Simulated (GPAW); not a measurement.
# The C K edge of SiC, by direction of the field

Moissanite (SiC) (space group P6₃mc, No. 186), a = 3.076 Å and c = 5.048 Å. Nearest to the absorbing atom are four Si at 1.87 to 1.94 Å. GPAW gave the spectrum, with LDA and dipole transitions into the empty bands. One of the 16 atoms of the repeated cell carries a full core hole. Each line is drawn as a Gaussian of 0.9 eV full width that widens to 3.5 eV at 25 eV.

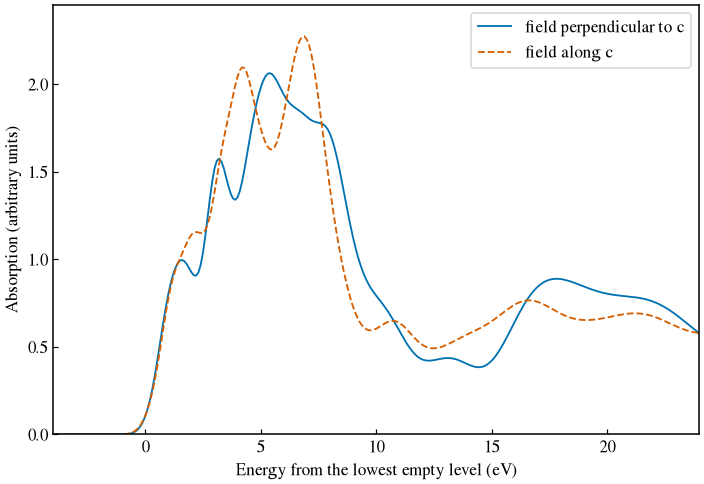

The highest maximum belongs to the field along c, at 6.9 eV; the curve for the field perpendicular to c peaks at 5.4 eV with 91 % of that height. The 1s level is round, so the dependence on direction comes from the empty p states alone. The curves are means over the equivalent atoms of the cell. The holes repeat every 5.9 Å, close enough that they may still act on each other.

Unless a measurement is named, the values are calculated.

Run times and hardware (GPAW, LDA, SiC, cutoff 430 eV), all on 4 MPI ranks of Arm Neoverse V1, shared host:

| run | atoms | k-mesh | spectrum's k-mesh | empty bands | core hole | wall time |
| --- | --- | --- | --- | --- | --- | --- |
| SCF | 4 | 9×9×5 | – | – | – | 6.1 s |
| core-level spectrum | 16 | 4×4×4 | 5×5×5 | 101 | FCH | 3.2 min |
